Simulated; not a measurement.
# Atoms in ThP

ThP in the cubic space group Fm3̄m, a = 5.857 Å. This is the relaxed structure, by PBE.

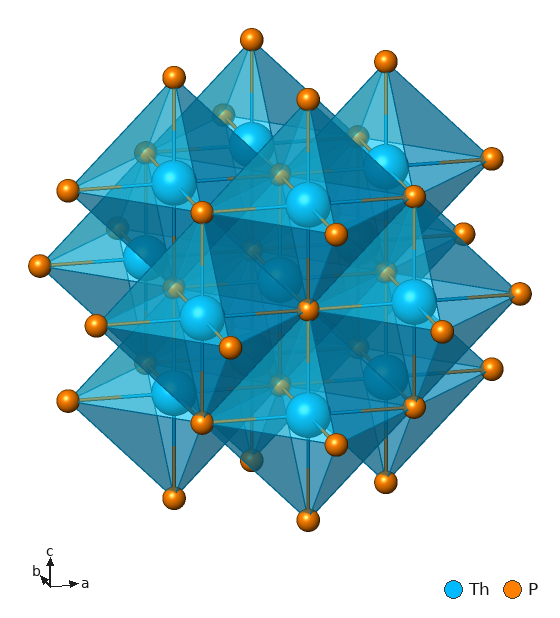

The Th atoms sit inside the shaded polyhedra. The frame is the conventional cell. Atoms beyond the cell are drawn where they complete the neighbours of those inside.

Around each Th lie six P, at the corners of a regular octahedron, 2.93 Å away. The ThP₆ octahedra share edges and corners with one another. Each P is bound to six Th. Taken together, the bonds run through the whole crystal in three dimensions.

The conventional cell holds 4 formula units in 201.0 Å³, which makes a density of 8.69 g/cm³. The relaxed cell's volume is 1.3 % larger than the measured one.

Measured cost: 2.5 s on 2 threads of Intel Xeon 6975P-C (Granite Rapids), shared host (cell relaxation, PBE, ThP, 2 atoms, k-mesh 10×10×10, cutoff 420 eV).
